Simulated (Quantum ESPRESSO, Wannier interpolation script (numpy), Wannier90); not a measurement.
# Ir: Hall response at cheaper and tighter settings, part 2 of 2

Aim: repeat the whole chain for Ir with tighter settings, and see what each step buys.

Quantum ESPRESSO and Wannier90; PBE, plane waves, spinors with spin–orbit coupling; Wannier interpolation.

So far, spin Hall conductivity: step 6 (sums over the zone) 234.

The database entry behind the starting cell differs from later determinations by our own check (0.1 to 0.3 % short, probably kX units), so it need not match the best structure at ambient conditions.

## 9. Interpolation on dense meshes

Level of this step: Wannier interpolation of PBE plane-wave DFT on spinors with spin-orbit coupling, PseudoDojo norm-conserving fully relativistic potentials; rigid bands, intrinsic parts (Wannier interpolation script (numpy)).

The same sums are made on Wannier90's model.

The input, berry.in:

```
seed = w
model = wannier90
reduce_mesh = true
fermi_energy = 26.14858
temperature = 100
threads = 4
electrons = 9
meshes = 42 42 42  96 96 96  144 144 144
outer_window = 14.75 69.41
frozen_window = 14.75 29.15
l_leaves_out = 2  # p shells of the metals
broadening = 0.2
```

The run is started by

```console
$ python berry.py berry.in
```

Output:

```text
Wannier interpolation of Berry-phase quantities

 bands 38, functions 18, k-points 216 (6 6 6), neighbours 8
 states in the outer window: 32 to 36; frozen: 10 to 12
 subspace: Omega_I = 14.6608 A^2 [...]; least singular value of the projections 8.88e-02; [...]; share on the trial orbitals 0.9894
 total spread 25.2114 A^2
   n      centre (A)                     spread (A^2)
   1    0.0000    0.0000    0.0000     1.9330
   2    0.0000    0.0000    0.0000     1.9330
   3    0.0000    0.0000    0.0000     2.1290
   4    0.0000    0.0000    0.0000     2.1290
   5    0.0000    0.0000    0.0000     2.1292
   6    0.0000    0.0000    0.0000     2.1292
[...]
sums are averaged over 96 operations of the point group (48 with time reversal)
 Fermi level of the model for 9 electrons at 100 K: 26.1849 eV (+36 meV from the typed one)
 model ready after 4 s

 anomalous Hall conductivity at the Fermi level (S/cm)
   mesh            T = 0: yz          zx          xy    |  T: yz          zx          xy       seconds   points summed
   42   42   42          0.0         0.0         0.0  |         0.0         0.0         0.0      11.2     74088
   96   96   96          0.0         0.0         0.0  |         0.0         0.0         0.0       4.8     31320
  144  144  144          0.0         0.0         0.0  |         0.0         0.0         0.0      13.4     89208
 mesh 42 42 42: spin Hall z:xy x:yz y:zx     282.3     282.3     282.3; orbital    3649.4    3649.4    3649.4; Nernst   0.000   0.000   0.000
 mesh 96 96 96: spin Hall z:xy x:yz y:zx     280.7     280.7     280.7; orbital    3650.7    3650.7    3650.7; Nernst   0.000   0.000   0.000
 mesh 144 144 144: spin Hall z:xy x:yz y:zx     288.1     288.1     288.1; orbital    3644.3    3644.3    3644.3; Nernst   0.000   0.000   0.000
 largest part removed by the averaging on the shifted mesh 42 42 42 (noise of model and mesh): ahc 0, shc 20, ohc 14

 at the Fermi level, T = 100 K: states below 9.001, density of states 0.855 /eV a cell
[...]
plasma energies xx yy zz (eV):    9.669    9.669    9.669
[...]
spin Hall conductivity ((hbar/e) S/cm); rows current, columns field
   x         0.0        0.0        0.0
             0.0        0.0      288.1
             0.0     -288.1        0.0
   y         0.0        0.0     -288.1
             0.0        0.0        0.0
           288.1        0.0        0.0
   z         0.0      288.1        0.0
          -288.1        0.0        0.0
             0.0        0.0        0.0
 orbital (atom-centred) Hall conductivity ((hbar/e) S/cm); rows current, columns field
   x         0.0        0.0        0.0
             0.0        0.0     3644.3
             0.0    -3644.3        0.0
   y         0.0        0.0    -3644.3
             0.0        0.0        0.0
          3644.3        0.0        0.0
   z         0.0     3644.3        0.0
         -3644.3        0.0        0.0
             0.0        0.0        0.0
[...]
done after 34 s
```

The job ended after 34 s (4 threads of Arm Neoverse V1, shared host; peak memory 0.26 GiB; 2.1 min of CPU time).

Counting electrons on the dense mesh moves the Fermi energy by +36 meV from the typed one; the mesh and smearing of the self-consistent run and the miss of the model all enter. All sums of the script use the moved value.

The model follows the run's bands within 1.5 eV of the Fermi energy to 13 meV r.m.s. and 96 meV at worst, inside the 50 and 400 meV that were set as limits.

On the meshes from coarse to fine the spin Hall component z:xy at 100 K reads 282, 281 and 288 (hbar/e) S/cm. The last step changes it by about 3 %, so at the Fermi energy the sum has settled for this model.

## 10. SCF on spinors, Quantum ESPRESSO

The chain is run anew with the cutoff, the self-consistent mesh, the Wannier mesh and the top of the frozen window raised together, so their effects aren't told apart.

The input, scf.in:

```
&control
  calculation = 'scf', prefix = 'w', outdir = './tmp', pseudo_dir = './pseudo'
/
&system
  ibrav = 0, nat = 1, ntyp = 1
  ecutwfc = 68
  occupations = 'smearing', smearing = 'fd', degauss = 0.003675
  nbnd = 29
  noncolin = .true., lspinorb = .true.
/
&electrons
  conv_thr = 1e-09, mixing_beta = 0.4, mixing_mode = 'plain', electron_maxstep = 100
/
CELL_PARAMETERS angstrom
 0.00000000 1.91560000 1.91560000
 1.91560000 0.00000000 1.91560000
 1.91560000 1.91560000 0.00000000
ATOMIC_SPECIES
 Ir 1.0 Ir.upf
ATOMIC_POSITIONS crystal
 Ir 0.00000000 0.00000000 0.00000000
K_POINTS automatic
 12 12 12 0 0 0
```

The run is started by

```console
$ OMP_NUM_THREADS=1 mpirun -n 4 pw.x -nk 4 -in scf.in > scf.out
```

Output:

```text
[excerpt: banner, timings and solver notes left out]
[banner, memory and clock lines left out]
     bravais-lattice index     =            0
     lattice parameter (alat)  =       5.1194  a.u.
     unit-cell volume          =      94.8727 (a.u.)^3
     number of atoms/cell      =            1
     number of atomic types    =            1
     number of electrons       =        17.00
     number of Kohn-Sham states=           29
[...]
The total energy is F=E-TS. E is the sum of the following terms:
     one-electron contribution =     -32.80937162 Ry
     hartree contribution      =      28.98921201 Ry
     xc contribution           =     -43.87955885 Ry
     ewald contribution        =    -183.01657644 Ry
     convergence has been achieved in   7 iterations
     XML data file, charge density, pseudopotentials, collected wavefunctions
                                        0.00s GPU  (     592 calls)
                                        0.00s GPU  (     592 calls)
[key lines of the parts left out:]
!    total energy              =    -230.71671357 Ry
the Fermi energy is    26.2961 ev
```

Wall time 17 s (4 MPI ranks).

Numbers from this step:

* Fermi energy: 26.30 eV

The run, held to time reversal, converged; its Fermi energy lies at 26.30 eV on this program's zero.

Against the run before, the free energy moves by -2.4 meV an atom.

## 11. Wannier90

Wannier90 is run for this member, with no localisation steps.

The input, w.win:

```
num_wann = 18
num_bands = 38
exclude_bands = 1-8
dis_win_max = 69.41
dis_froz_max = 30.3
dis_num_iter = 40
dis_conv_tol = 1e-7
dis_mix_ratio = 0.8
num_iter = 0
conv_tol = 1e-6
conv_window = 4
num_print_cycles = 50
guiding_centres = true
spinors = true
spn_formatted = true
write_u_matrices = true
begin projections
f=0.000000,0.000000,0.000000:s;p;d
end projections
begin unit_cell_cart
ang
 0.00000000 1.91560000 1.91560000
 1.91560000 0.00000000 1.91560000
 1.91560000 1.91560000 0.00000000
end unit_cell_cart
begin atoms_frac
Ir 0.00000000 0.00000000 0.00000000
end atoms_frac
mp_grid = 8 8 8
begin kpoints
 0.0000000000 0.0000000000 0.0000000000
 0.0000000000 0.0000000000 0.1250000000
 0.0000000000 0.0000000000 0.2500000000
 ... (the rest of the uniform mesh)
end kpoints
```

The run is started by

```console
$ OMP_NUM_THREADS=1 mpirun -n 4 wannier90.x w > wannier90.out
```

Output:

```text
[excerpt: banners, tables of k-points and intermediate centres left out]
                                    SYSTEM
                                    ------
                              Lattice Vectors (Ang)
                    a_1     0.000000   1.915600   1.915600
                    a_2     1.915600   0.000000   1.915600
                    a_3     1.915600   1.915600   0.000000
                   Unit Cell Volume:      14.05868  (Ang^3)
                        Reciprocal-Space Vectors (Ang^-1)
                    b_1    -1.640005   1.640005   1.640005
[...]
 All done: wannier90 exiting
```

Wannier90's subspace iteration was stopped at its cap, which is common practice; the check of the interpolation is the first test of the model.

Numbers from this step:

| Item | Value |
| --- | --- |
| gauge-invariant spread | 15.22 Å² |
| diagonal spread | 0.002815 Å² |
| off-diagonal spread | 11.09 Å² |
| total spread | 26.31 Å² |

Interpolated by postw90 (geninterp) along a path through the zone, the model misses the run's bands near the Fermi energy by 2.6 meV r.m.s. (8 meV at most).

## 12. Interpolation on dense meshes

The same sums are made on Wannier90's model.

The input, berry.in:

```
seed = w
model = wannier90
reduce_mesh = true
fermi_energy = 26.29615
temperature = 100
threads = 4
electrons = 9
meshes = 48 48 48  96 96 96  144 144 144
outer_window = 14.75 69.41
frozen_window = 14.75 30.3
l_leaves_out = 2  # p shells of the metals
broadening = 0.2
```

The run is started by

```console
$ python berry.py berry.in
```

Output:

```text
Wannier interpolation of Berry-phase quantities

 bands 38, functions 18, k-points 512 (8 8 8), neighbours 8
 states in the outer window: 32 to 36; frozen: 10 to 12
 subspace: Omega_I = 15.2158 A^2 [...]; least singular value of the projections 8.90e-02; [...]; share on the trial orbitals 0.9900
 total spread 26.3133 A^2
   n      centre (A)                     spread (A^2)
   1    0.0000    0.0000    0.0000     2.0409
   2    0.0000    0.0000    0.0000     2.0409
   3    0.0000    0.0000    0.0000     2.2566
   4    0.0000    0.0000    0.0000     2.2566
   5    0.0000    0.0000    0.0000     2.2566
   6    0.0000    0.0000    0.0000     2.2566
[...]
sums are averaged over 96 operations of the point group (48 with time reversal)
 Fermi level of the model for 9 electrons at 100 K: 26.1842 eV (-112 meV from the typed one)
 model ready after 7 s

 anomalous Hall conductivity at the Fermi level (S/cm)
   mesh            T = 0: yz          zx          xy    |  T: yz          zx          xy       seconds   points summed
   48   48   48          0.0         0.0         0.0  |         0.0         0.0         0.0      17.0    110592
   96   96   96          0.0         0.0         0.0  |         0.0         0.0         0.0       5.6     36864
  144  144  144          0.0         0.0         0.0  |         0.0         0.0         0.0      14.7     99840
 mesh 48 48 48: spin Hall z:xy x:yz y:zx     271.4     271.4     271.4; orbital    3642.1    3642.1    3642.1; Nernst   0.000   0.000   0.000
 mesh 96 96 96: spin Hall z:xy x:yz y:zx     265.0     265.0     265.0; orbital    3649.3    3649.3    3649.3; Nernst   0.000   0.000   0.000
 mesh 144 144 144: spin Hall z:xy x:yz y:zx     270.2     270.2     270.2; orbital    3645.0    3645.0    3645.0; Nernst   0.000   0.000   0.000
 largest part removed by the averaging on the shifted mesh 48 48 48 (noise of model and mesh): ahc 0, shc 12, ohc 15

 at the Fermi level, T = 100 K: states below 9.001, density of states 0.859 /eV a cell
[...]
plasma energies xx yy zz (eV):    9.636    9.636    9.636
[...]
spin Hall conductivity ((hbar/e) S/cm); rows current, columns field
   x         0.0        0.0        0.0
             0.0        0.0      270.2
             0.0     -270.2        0.0
   y         0.0        0.0     -270.2
             0.0        0.0        0.0
           270.2        0.0        0.0
   z         0.0      270.2        0.0
          -270.2        0.0        0.0
             0.0        0.0        0.0
 orbital (atom-centred) Hall conductivity ((hbar/e) S/cm); rows current, columns field
   x         0.0        0.0        0.0
             0.0        0.0     3645.0
             0.0    -3645.0        0.0
   y         0.0        0.0    -3645.0
             0.0        0.0        0.0
          3645.0        0.0        0.0
   z         0.0     3645.0        0.0
         -3645.0        0.0        0.0
             0.0        0.0        0.0
[...]
done after 45 s
```

Run time: 45 s. Hardware: 4 threads; peak memory 0.5 GiB; 2.7 min of CPU time.

Counting electrons on the dense mesh moves the Fermi energy by -112 meV from the typed one; the mesh and smearing of the self-consistent run and the miss of the model all enter. All sums of the script use the moved value.

The model follows the run's bands within 1.5 eV of the Fermi energy to 2.6 meV r.m.s. and 8 meV at worst, inside the 50 and 400 meV that were set as limits.

On the meshes from coarse to fine the spin Hall component z:xy at 100 K reads 271, 265 and 270 (hbar/e) S/cm. The last step changes it by about 2 %, so at the Fermi energy the sum has settled for this model.

## 13. The runs together

```tsv
run	spin Hall conductivity ((hbar/e) S/cm)	miss along the path near the Fermi energy, r.m.s. (eV)
693.9 eV, SCF 8×8×8, Wannier 5×5×5	234	0.0335
789.1 eV, SCF 9×9×9, Wannier 6×6×6	288	0.0131
925.2 eV, SCF 12×12×12, Wannier 8×8×8	270	0.0026
```

The runs together, line z:xy. The spin Hall conductivity, z:xy by shift of the Fermi energy, zero at the neutral filling; values in (hbar/e) S/cm:

```tsv
shift of the Fermi energy (eV)	693.9 eV, SCF 8×8×8, Wannier 5×5×5	789.1 eV, SCF 9×9×9, Wannier 6×6×6	925.2 eV, SCF 12×12×12, Wannier 8×8×8
-1.50	-520	-511	-501
-1.25	-685	-677	-668
-1.00	-507	-461	-448
-0.75	-324	-297	-284
-0.50	-173	-146	-136
-0.25	3.1	39	41.1
0.00	234	288	270
0.25	566	619	594
0.50	934	975	947
0.75	1488	1564	1546
1.00	2043	1988	1993
1.25	1871	1800	1808
1.50	1542	1481	1476
```

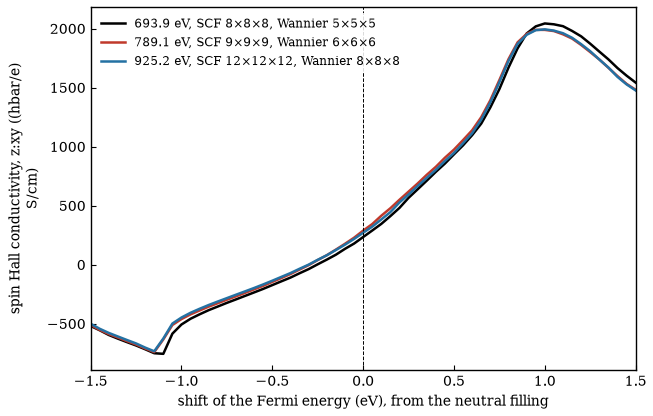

Spin Hall conductivity, z:xy against shift of the Fermi energy.

## 14. Outcome

- spin Hall conductivity z:xy, 693.9 eV, SCF 8×8×8, Wannier 5×5×5: 234 (hbar/e) S/cm
- spin Hall conductivity z:xy, 789.1 eV, SCF 9×9×9, Wannier 6×6×6: 288 (hbar/e) S/cm
- spin Hall conductivity z:xy, 925.2 eV, SCF 12×12×12, Wannier 8×8×8: 270 (hbar/e) S/cm

From the first to the last of the runs compared the spin Hall conductivity goes from 234 to 270 (hbar/e) S/cm; the last two runs agree within 7 %. Only the intrinsic part is computed; wherever there are carriers, scattering adds side-jump and skew parts of either sign.

[Logs and program files are shortened in this print: banners, set-up blocks, solver, clock and traceback lines can be left out without a mark of their own.]

[Logs are printed without paths, hosts, clocks, repeated set-up lines and the standing remarks that a program may print on its own settings, such as how far it seeks lower states.]

[Hosts, paths, dates, database ids (printed as entryN), source tags and the programs' standing remarks are cut or masked in the printed files.]

[Where a cell is said to come from a database of computed structures, the database is the Materials Project.]

[Lattice constants of own cells that a recipe calls measured were typed without a cited source.]

[This study's Quantum ESPRESSO runs used version 7.5.]
